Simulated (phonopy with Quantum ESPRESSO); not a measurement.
# Vibrational modes of HfB₂

HfB₂ in the hexagonal space group P6/mmm. Drawn is one of the zone-centre modes. The arrows give direction and relative size of each atom's displacement. Modes computed with PBE in Quantum ESPRESSO and phonopy from the forces in 1 × 1 × 1 supercells with displaced atoms (15 × 15 × 12 k-points for the unit cell).

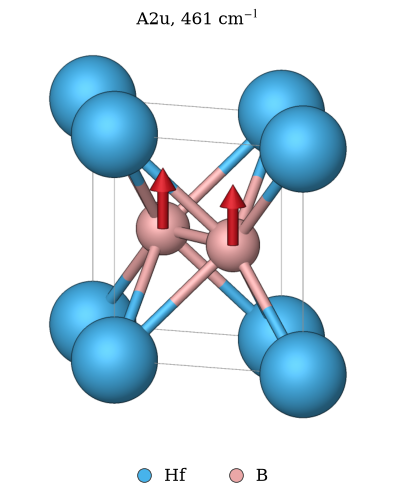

The A2u mode at 461 cm⁻¹: B has 89 % of the kinetic energy.

Measured cost: 1.8 min on 4 threads of Arm Neoverse V1, shared host (Quantum ESPRESSO, forces on displaced supercells, PBE, HfB2, 3 atoms, k-mesh 15×15×12, supercell 1×1×1).

[This study's Quantum ESPRESSO runs used version 7.5.]
